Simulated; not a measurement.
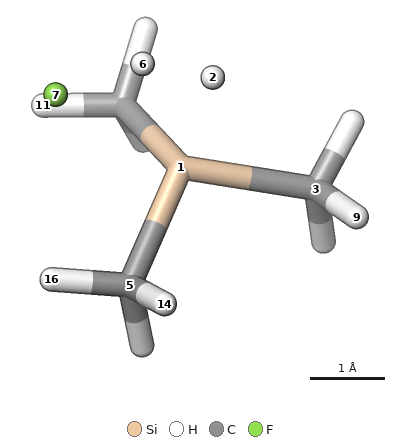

Fig. 1: The structure as given in the input (stick view, seen at a tilt; atoms are numbered from 1 in the order of the input).

# Geometry relaxation, with input and output: C3H11FSi

The run: geometry relaxation of C3H11FSi. Method and program: RKS PBE0-D4/def2-SVP.

The input holds or restrains some coordinates. Forces given for the steps count only the free coordinates. Figures and captions count atoms from 1; the log counts them from 0 in places.

The input:
```yaml
crystal:
  periodic: [false, false, false]
  atoms:
    - {symbol: Si, position_ang: [0.105600, 0.044500, 0.018000]}
    - {symbol: H, position_ang: [1.918700, 0.583100, 0.365500]}
    - {symbol: C, position_ang: [0.545700, -1.816100, 0.157300]}
    - {symbol: C, position_ang: [-0.424400, 0.382600, -1.768300]}
    - {symbol: C, position_ang: [-1.026900, 0.487600, 1.469500]}
    - {symbol: H, position_ang: [1.720800, 1.566600, 0.281800]}
    - {symbol: F, position_ang: [0.618000, 2.294600, 0.021400]}
    - {symbol: H, position_ang: [1.266500, -2.118800, -0.596400]}
    - {symbol: H, position_ang: [0.965400, -2.063500, 1.127900]}
    - {symbol: H, position_ang: [-0.338800, -2.432500, 0.022700]}
    - {symbol: H, position_ang: [-0.897300, 1.353400, -1.862000]}
    - {symbol: H, position_ang: [0.435900, 0.373100, -2.430100]}
    - {symbol: H, position_ang: [-1.118900, -0.376000, -2.117600]}
    - {symbol: H, position_ang: [-0.502600, 0.378900, 2.414100]}
    - {symbol: H, position_ang: [-1.891800, -0.168900, 1.495400]}
    - {symbol: H, position_ang: [-1.376100, 1.511400, 1.400900]}
basis:
  gaussian: {orbitals: def2-SVP}
hamiltonian: {xc: pbe0, dispersion: d4}
relax: {f_tol: 0.04, max_steps: 150, escape_saddle: false, constraints: [{distance: [0, 6]}, {distance: [1, 5]}, {distance: [0, 1]}, {distance: [5, 6]}]}
```

Command:
```bash
dft run in.yaml --threads 8 --pin off --events-out ev --progress --plain --max-ram 19148MiB
```

Output:
```
Functional definition: PBE0
  name "PBE0"
  cite "Adamo & Barone, J. Chem. Phys. 110, 6158 (1999) doi:10.1063/1.478522"
  cite "Perdew, Burke & Ernzerhof, Phys. Rev. Lett. 77, 3865 (1996) doi:10.1103/PhysRevLett.77.3865"
  parent pbe
  parameter a = 0.25
  parameter kappa = 0.804
  parameter beta = 0.06672455060314922
  exchange = (1 - a)*pbe_x(kappa = kappa, mu = beta*pi^2/3) + a*exact_x
  correlation = pbe_c(beta = beta)
1410 factors; integrals over basis functions are off by at most 3.8e-4 eV
mean field evaluation 1: about -13855.4315 eV, gradient 7.2e1 eV
mean field evaluation 2: about -13849.1880 eV, gradient 9.1e1 eV
mean field evaluation 4: about -13866.9039 eV, gradient 2.3e0 eV
mean field evaluation 8: about -13866.9317 eV, gradient 1.1e-1 eV
mean field evaluation 16: about -13866.9317 eV, gradient 1.7e-5 eV
mean field -13866.93174367 eV, -509.6003422360 hartree, gradient 1.7e-5 eV, S^2 0.000000; 0 other end points of the search recorded, 0 dependent functions left out
the calculation of the forces begins
reference -13866.93177438 eV, -509.6003433645 hartree; 26, 26 occupied and 103, 103 virtual orbitals, 1410 factors
relax step   1: F+E_penalty+E_count = -13867.22824646 eV  Δ(F+E_penalty+E_count) = +0.000e0 eV  max|allowed force component| = 1.005e0 eV/Å  Δτ_max = 0.0000 Å  (26 SCF iters, accepted)
  distance Si 0 - F 6 held at 2.307708 Å   reaction = +4.6632e-1 eV/Å
  distance H 1 - H 5 held at 1.006699 Å   reaction = +6.1382e-1 eV/Å
  distance Si 0 - H 1 held at 1.923065 Å   reaction = +5.2439e-1 eV/Å
  distance H 5 - F 6 held at 1.346833 Å   reaction = +2.1180e0 eV/Å
these checks for a lower state are left out or cut short: starts, cluster_reference, orbital_swaps, neighbouring_geometries, increment
1410 factors; integrals over basis functions are off by at most 3.9e-4 eV
mean field -13867.19510726 eV, -509.6100206694 hartree, gradient 9.3e-6 eV, S^2 0.000000; 0 other end points of the search recorded, 0 dependent functions left out
[... from here on the field's lines of each further geometry are left out, up to the last ...]
relax step   2: F+E_penalty+E_count = -13867.48705956 eV  Δ(F+E_penalty+E_count) = -2.588e-1 eV  max|allowed force component| = 3.825e-1 eV/Å  Δτ_max = 0.2063 Å  (29 SCF iters, accepted)
relax step   3: F+E_penalty+E_count = -13867.51645035 eV  Δ(F+E_penalty+E_count) = -2.939e-2 eV  max|allowed force component| = 1.273e-1 eV/Å  Δτ_max = 0.0882 Å  (28 SCF iters, accepted)
relax step   4: F+E_penalty+E_count = -13867.51982996 eV  Δ(F+E_penalty+E_count) = -3.380e-3 eV  max|allowed force component| = 2.535e-2 eV/Å  Δτ_max = 0.0237 Å  (28 SCF iters, accepted)
relax step   5: F+E_penalty+E_count = -13867.52050682 eV  Δ(F+E_penalty+E_count) = -6.769e-4 eV  max|allowed force component| = 1.174e-2 eV/Å  Δτ_max = 0.0223 Å  (29 SCF iters, accepted)
relax step   6: F+E_penalty+E_count = -13867.52123709 eV  Δ(F+E_penalty+E_count) = -7.303e-4 eV  max|allowed force component| = 5.065e-2 eV/Å  Δτ_max = 0.0601 Å  (27 SCF iters, accepted)
relax step   7: F+E_penalty+E_count = -13867.51855319 eV  Δ(F+E_penalty+E_count) = +2.684e-3 eV  max|allowed force component| = 1.106e-1 eV/Å  Δτ_max = 0.0330 Å  (28 SCF iters, rejected (line search))
the calculation of the forces begins
reference -13867.23135577 eV, -509.6113527776 hartree; 26, 26 occupied and 103, 103 virtual orbitals, 1410 factors
relax step   8: F+E_penalty+E_count = -13867.52156880 eV  Δ(F+E_penalty+E_count) = -3.317e-4 eV  max|allowed force component| = 7.725e-3 eV/Å  Δτ_max = 0.0165 Å  (24 SCF iters, accepted)
```

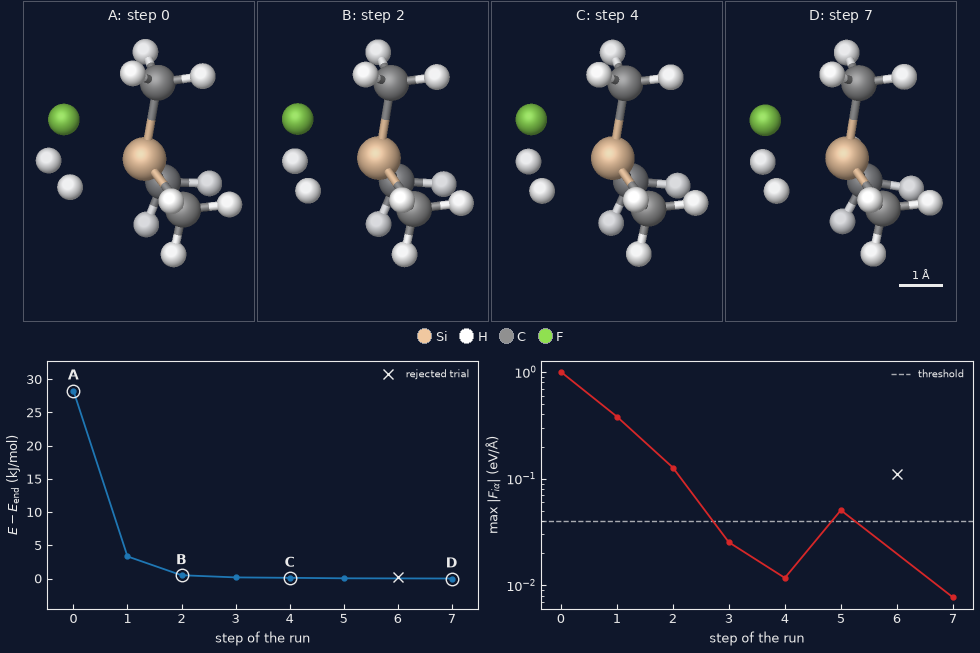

Fig. 2: Frames of the restrained relaxation (ball-and-stick view, seen at a tilt) above the curves, on which the letters mark them (the first geometry is step 0 here and step 1 in the log).

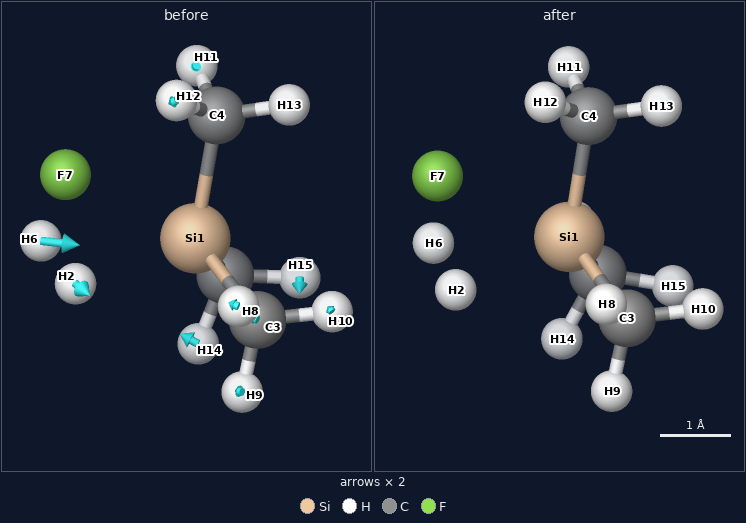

Fig. 3: Before (left) and after (right) the restrained relaxation, at one scale (ball-and-stick view, seen at a tilt). The teal arrows give the displacements, magnified 2 times. Over 7 geometry steps the energy falls by 28.3 kJ/mol. The largest force component goes from 1 to 0.0077 eV/Å. The line search rejected the trial step at point 6 (counted from 0) and went back. The atom that moves furthest after the best rigid fit is H6 (0.29 Å). By element the largest moves are H 0.29 Å, C 0.06 Å, Si 0.03 Å, F 0.02 Å. Among the contacts that change: Si1–C4 1.894 → 1.859 Å, Si1–C3 1.917 → 1.883 Å, C3–H10 1.086 → 1.104 Å, C4–H11 1.084 → 1.097 Å. Among the angles that change: H15–C5–H16 108.4° → 110.7°, H11–C4–H13 108.6° → 110.8°. (Atoms are counted from 1 in the order of the input.)

```
  distance Si 0 - F 6 held at 2.307708 Å   reaction = +6.2910e-1 eV/Å
  distance H 1 - H 5 held at 1.006699 Å   reaction = +8.8344e-1 eV/Å
  distance Si 0 - H 1 held at 1.923065 Å   reaction = +7.5385e-1 eV/Å
  distance H 5 - F 6 held at 1.346833 Å   reaction = +1.7266e0 eV/Å
1410 factors; integrals over basis functions are off by at most 4.3e-4 eV
mean field -13867.23132619 eV, -509.6113516906 hartree, gradient 6.6e-6 eV, S^2 0.000000; 1 other end points of the search recorded, 0 dependent functions left out
the calculation of the forces begins
reference -13867.23135577 eV, -509.6113527776 hartree; 26, 26 occupied and 103, 103 virtual orbitals, 1410 factors
Total energy: -13867.52159838 eV, -509.6220189965 hartree
Atom 0 at     0.076214     0.056783     0.013234 Å, force     0.879731     0.747882     0.145325 eV/Å
Atom 1 at     1.933964     0.409528     0.363257 Å, force    -1.064580     0.673299    -0.232613 eV/Å
Atom 2 at     0.560636    -1.757333     0.156556 Å, force     0.000420    -0.001073    -0.000493 eV/Å
Atom 3 at    -0.425613     0.405131    -1.742120 Å, force     0.005343     0.000335    -0.003091 eV/Å
Atom 4 at    -1.024169     0.500515     1.443873 Å, force     0.000028    -0.001668     0.007255 eV/Å
Atom 5 at     1.550994     1.334240     0.255167 Å, force    -0.841631     0.421222    -0.182646 eV/Å
Atom 6 at     0.633209     2.296108     0.039664 Å, force     1.022643    -1.843976     0.271429 eV/Å
Atom 7 at     1.302157    -2.046032    -0.604213 Å, force     0.000193    -0.000659    -0.000302 eV/Å
Atom 8 at     0.971921    -1.997392     1.149049 Å, force     0.000044    -0.000528     0.001005 eV/Å
Atom 9 at    -0.337522    -2.381367     0.004228 Å, force    -0.002669     0.001254    -0.000110 eV/Å
Atom 10 at    -0.908992     1.387298    -1.814223 Å, force    -0.001405     0.000128     0.000070 eV/Å
Atom 11 at     0.468967     0.421422    -2.383787 Å, force    -0.000412     0.000471     0.000228 eV/Å
Atom 12 at    -1.093314    -0.387638    -2.116299 Å, force    -0.000190     0.000736     0.001568 eV/Å
Atom 13 at    -0.435241     0.511094     2.374402 Å, force    -0.004295     0.003407    -0.007725 eV/Å
Atom 14 at    -1.820635    -0.252655     1.560234 Å, force     0.006494     0.005509    -0.000314 eV/Å
Atom 15 at    -1.452776     1.500300     1.301079 Å, force     0.000286    -0.006339     0.000413 eV/Å
Dipole moment:    -0.151306    -0.664803    -0.004405 e Å
```

Trajectory as extended XYZ (Å, eV, eV/Å), 8 frames, from step=1 to step=8:
```
16
Properties=species:S:1:pos:R:3:forces:R:3 step=1 energy=-13867.22825
Si    0.1056    0.0445    0.0180    0.5440   0.9669   0.0888
H     1.9187    0.5831    0.3655   -0.4321  -0.0176  -0.0933
C     0.5457   -1.8161    0.1573    0.2006   1.0053   0.0110
C    -0.4244    0.3826   -1.7683    0.1272  -0.0790   0.8870
C    -1.0269    0.4876    1.4695    0.4602  -0.0889  -0.7390
H     1.7208    1.5666    0.2818   -2.3817  -0.1320  -0.4867
F     0.6180    2.2946    0.0214    1.5375  -1.2252   0.3620
H     1.2665   -2.1188   -0.5964    0.3612  -0.0909  -0.4018
H     0.9654   -2.0635    1.1279    0.2009  -0.0587   0.5004
H    -0.3388   -2.4325    0.0227   -0.6038  -0.1560  -0.1036
H    -0.8973    1.3534   -1.8620   -0.1352   0.5018   0.0991
H     0.4359    0.3731   -2.4301    0.4843  -0.0332  -0.2668
H    -1.1189   -0.3760   -2.1176   -0.2891  -0.5096  -0.1057
H    -0.5026    0.3789    2.4141    0.3255  -0.0992   0.4255
H    -1.8918   -0.1689    1.4954   -0.3734  -0.4817  -0.0277
H    -1.3761    1.5114    1.4009   -0.0261   0.4979  -0.1494
16
Properties=species:S:1:pos:R:3:forces:R:3 step=2 energy=-13867.48706
Si    0.1156    0.0710    0.0201    0.4373   0.5674   0.0610
H     1.9557    0.5027    0.3749   -1.0300   0.4339  -0.2290
C     0.5660   -1.7743    0.1600    0.0548   0.3825   0.0019
C    -0.4205    0.3882   -1.7538    0.0817   0.0103   0.3776
C    -1.0187    0.4920    1.4587    0.2270   0.0071  -0.2989
H     1.5721    1.4259    0.2565   -1.2092   0.4032  -0.2756
F     0.6011    2.3271    0.0140    1.2611  -1.7864   0.3422
H     1.2843   -2.0918   -0.6058    0.1089   0.0072  -0.1108
H     0.9788   -2.0362    1.1418    0.0639   0.0140   0.1403
H    -0.3459   -2.3750    0.0194   -0.1412   0.0293  -0.0272
H    -0.8940    1.3701   -1.8431   -0.0122   0.1348   0.0407
H     0.4521    0.3743   -2.4180    0.1347  -0.0067  -0.0692
H    -1.1142   -0.3911   -2.0972   -0.0365  -0.1503   0.0222
H    -0.4839    0.3783    2.4097    0.0910  -0.0250   0.1127
H    -1.8819   -0.1872    1.4795   -0.0428  -0.1515  -0.0393
H    -1.3669    1.5259    1.3833    0.0116   0.1301  -0.0485
16
Properties=species:S:1:pos:R:3:forces:R:3 step=3 energy=-13867.51645
Si    0.0764    0.0612    0.0136    0.9677   0.7430   0.1579
H     1.9295    0.4304    0.3711   -1.0937   0.6786  -0.2529
C     0.5822   -1.7519    0.1626   -0.1273   0.0452  -0.0291
C    -0.4267    0.3984   -1.7494   -0.0236  -0.0342   0.1075
C    -1.0231    0.4997    1.4536    0.0155  -0.0382  -0.1009
H     1.5326    1.3474    0.2486   -0.7748   0.4267  -0.1807
F     0.6148    2.3052    0.0160    1.0191  -1.8111   0.2978
H     1.3106   -2.0529   -0.6065   -0.0098   0.0359   0.0056
H     0.9976   -1.9986    1.1520   -0.0080   0.0366  -0.0093
H    -0.3274   -2.3621    0.0189    0.0223  -0.0527   0.0044
H    -0.8932    1.3883   -1.8308    0.0073  -0.0129   0.0055
H     0.4608    0.3850   -2.4013   -0.0020  -0.0033   0.0292
H    -1.1151   -0.3874   -2.1001    0.0001  -0.0010  -0.0259
H    -0.4676    0.4015    2.3996    0.0035   0.0024  -0.0315
H    -1.8757   -0.1985    1.4910   -0.0015   0.0012   0.0264
H    -1.3759    1.5344    1.3613    0.0051  -0.0161  -0.0038
16
Properties=species:S:1:pos:R:3:forces:R:3 step=4 energy=-13867.51983
Si    0.0821    0.0636    0.0147    0.8778   0.7205   0.1453
H     1.9355    0.4315    0.3721   -1.0836   0.6532  -0.2497
C     0.5703   -1.7490    0.1594   -0.0235  -0.0166  -0.0050
C    -0.4281    0.3953   -1.7414   -0.0090   0.0142   0.0102
C    -1.0218    0.4964    1.4461   -0.0096   0.0097  -0.0148
H     1.5442    1.3512    0.2513   -0.8271   0.4301  -0.1903
F     0.6239    2.3068    0.0197    1.0350  -1.8327   0.2991
H     1.3031   -2.0432   -0.6078   -0.0002   0.0017   0.0087
H     0.9858   -1.9909    1.1497    0.0025   0.0004  -0.0066
H    -0.3348   -2.3662    0.0137    0.0253   0.0003   0.0040
H    -0.8996    1.3828   -1.8211    0.0033  -0.0079  -0.0129
H     0.4616    0.3888   -2.3903   -0.0081   0.0053  -0.0010
H    -1.1103   -0.3946   -2.0963    0.0114   0.0098  -0.0005
H    -0.4593    0.4169    2.3896   -0.0103   0.0135  -0.0093
H    -1.8636   -0.2145    1.4967    0.0192   0.0110   0.0080
H    -1.3893    1.5250    1.3440   -0.0030  -0.0125   0.0149
16
Properties=species:S:1:pos:R:3:forces:R:3 step=5 energy=-13867.52051
Si    0.0802    0.0612    0.0144    0.8790   0.7428   0.1451
H     1.9345    0.4250    0.3713   -1.0698   0.6580  -0.2452
C     0.5681   -1.7514    0.1586   -0.0105  -0.0115  -0.0027
C    -0.4290    0.3981   -1.7405   -0.0004   0.0056  -0.0044
C    -1.0226    0.4984    1.4445   -0.0107  -0.0005   0.0010
H     1.5480    1.3470    0.2530   -0.8468   0.4217  -0.1942
F     0.6277    2.3030    0.0229    1.0378  -1.8307   0.2979
H     1.3043   -2.0422   -0.6064    0.0029  -0.0008   0.0024
H     0.9832   -1.9918    1.1493    0.0031  -0.0012   0.0002
H    -0.3329   -2.3731    0.0110    0.0097   0.0012   0.0016
H    -0.9031    1.3842   -1.8193   -0.0001  -0.0022  -0.0039
H     0.4617    0.3971   -2.3878   -0.0023   0.0038  -0.0040
H    -1.1073   -0.3925   -2.1005    0.0035   0.0029  -0.0018
H    -0.4545    0.4384    2.3860   -0.0059   0.0117  -0.0049
H    -1.8546   -0.2223    1.5098    0.0110   0.0067   0.0063
H    -1.4039    1.5210    1.3338   -0.0004  -0.0075   0.0065
16
Properties=species:S:1:pos:R:3:forces:R:3 step=6 energy=-13867.52124
Si    0.0762    0.0575    0.0135    0.8847   0.7552   0.1469
H     1.9330    0.4091    0.3695   -1.0557   0.6756  -0.2398
C     0.5621   -1.7560    0.1564    0.0107  -0.0035  -0.0002
C    -0.4288    0.4040   -1.7409    0.0128  -0.0050  -0.0203
C    -1.0240    0.5021    1.4432   -0.0246  -0.0138   0.0507
H     1.5535    1.3346    0.2566   -0.8514   0.4155  -0.1911
F     0.6371    2.2960    0.0330    1.0212  -1.8423   0.2850
H     1.3049   -2.0416   -0.6043    0.0008  -0.0027  -0.0020
H     0.9750   -1.9948    1.1484    0.0000  -0.0020   0.0043
H    -0.3330   -2.3839    0.0039   -0.0096   0.0039  -0.0011
H    -0.9121    1.3859   -1.8150   -0.0043   0.0035   0.0040
H     0.4646    0.4189   -2.3844   -0.0013   0.0013   0.0031
H    -1.0965   -0.3898   -2.1130   -0.0023   0.0012   0.0032
H    -0.4402    0.4964    2.3785   -0.0253   0.0084  -0.0458
H    -1.8289   -0.2458    1.5477    0.0324   0.0362  -0.0019
H    -1.4431    1.5076    1.3070    0.0120  -0.0315   0.0050
16
Properties=species:S:1:pos:R:3:forces:R:3 step=7 energy=-13867.51855 accepted=F
Si    0.0745    0.0576    0.0137    1.0212   0.6820   0.0981
H     1.9335    0.4092    0.3579   -1.0592   0.7083  -0.2119
C     0.5674   -1.7558    0.1560   -0.0796   0.0180   0.0023
C    -0.4176    0.4063   -1.7452   -0.0927   0.0022   0.0760
C    -1.0278    0.4925    1.4456   -0.0053   0.0876  -0.1106
H     1.5502    1.3344    0.2559   -0.8130   0.3846  -0.1774
F     0.6317    2.2968    0.0456    0.9807  -1.8415   0.2735
H     1.3032   -2.0595   -0.6046   -0.0040   0.0334   0.0063
H     0.9688   -2.0032    1.1508    0.0028   0.0104  -0.0084
H    -0.3437   -2.3599    0.0021    0.0010  -0.0618   0.0027
H    -0.9103    1.3846   -1.8071    0.0157   0.0113  -0.0316
H     0.4708    0.4268   -2.3938    0.0158  -0.0003   0.0152
H    -1.0890   -0.3873   -2.1105    0.0053  -0.0082  -0.0311
H    -0.4305    0.5236    2.3669    0.0338  -0.0047   0.0812
H    -1.8244   -0.2550    1.5791    0.0026  -0.0546  -0.0096
H    -1.4570    1.4889    1.2878   -0.0251   0.0334   0.0253
16
Properties=species:S:1:pos:R:3:forces:R:3 step=8 energy=-13867.52157
Si    0.0762    0.0568    0.0132    0.8797   0.7479   0.1453
H     1.9340    0.4095    0.3633   -1.0646   0.6733  -0.2326
C     0.5606   -1.7573    0.1566    0.0004  -0.0011  -0.0005
C    -0.4256    0.4051   -1.7421    0.0053   0.0003  -0.0031
C    -1.0242    0.5005    1.4439    0.0000  -0.0017   0.0073
H     1.5510    1.3342    0.2552   -0.8416   0.4212  -0.1826
F     0.6332    2.2961    0.0397    1.0226  -1.8440   0.2714
H     1.3022   -2.0460   -0.6042    0.0002  -0.0007  -0.0003
H     0.9719   -1.9974    1.1490    0.0000  -0.0005   0.0010
H    -0.3375   -2.3814    0.0042   -0.0027   0.0013  -0.0001
H    -0.9090    1.3873   -1.8142   -0.0014   0.0001   0.0001
H     0.4690    0.4214   -2.3838   -0.0004   0.0005   0.0002
H    -1.0933   -0.3876   -2.1163   -0.0002   0.0007   0.0016
H    -0.4352    0.5111    2.3744   -0.0043   0.0034  -0.0077
H    -1.8206   -0.2527    1.5602    0.0065   0.0055  -0.0003
H    -1.4528    1.5003    1.3011    0.0003  -0.0063   0.0004
```

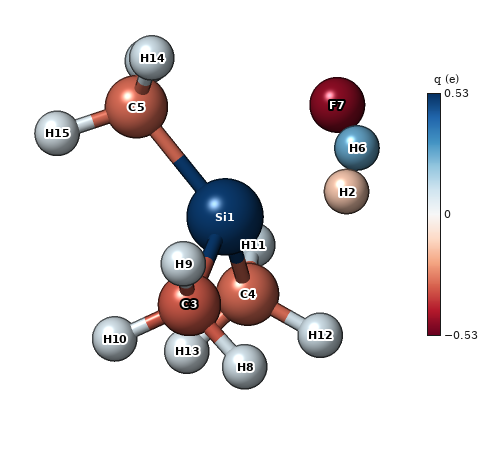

Fig. 4: Mulliken charges, as the colour of each atom (ball-and-stick view, seen at a tilt; atoms are numbered from 1 in the order of the input). By element: Si +0.50, H −0.14 to +0.27, C −0.32 to −0.30 and F −0.47 e.

Key numbers:

- outcome: converged under the restraints of the input
- total energy: −13867.5216 eV
- mean-field energy: −13867.2314 eV
- dispersion energy: −0.2902 eV
- SCF solution under orbital rotations: stable
- largest force (length of the vector) at the end, held atoms and coordinates included: 2.126 eV/Å
- dipole moment: 3.27 D
- hardware: 8 threads of Arm Neoverse V1, 23 GiB of memory available, shared host
- wall time: 12 s (CPU time 77 s)
- peak memory: 0.34 GiB
